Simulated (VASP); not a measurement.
# TiO₂: zone-centre modes as displacements

Anatase (TiO₂) in the tetragonal space group I4₁/amd, a = 3.774 Å and c = 9.563 Å. Drawn are three of the zone-centre modes. The arrows give direction and relative size of each atom's displacement. Modes computed with PBEsol in VASP (6 × 6 × 6 k-points), at the computed lattice constants.

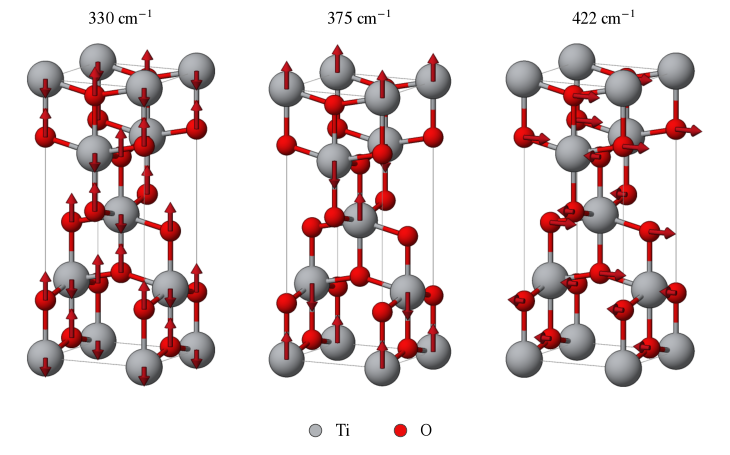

- The mode at 330 cm⁻¹: O has 60 % of the kinetic energy.
- The mode at 375 cm⁻¹: Ti has 100 % of the kinetic energy.
- The mode at 422 cm⁻¹ is twofold, so the motion can also point elsewhere; in it O has 97 % of the kinetic energy.

Run time: 64 s on 8 MPI ranks of Intel Xeon 6975P-C (Granite Rapids), shared host (VASP, finite displacements, PBEsol, TiO2, 6 atoms, k-mesh 6×6×6, cutoff 520 eV).
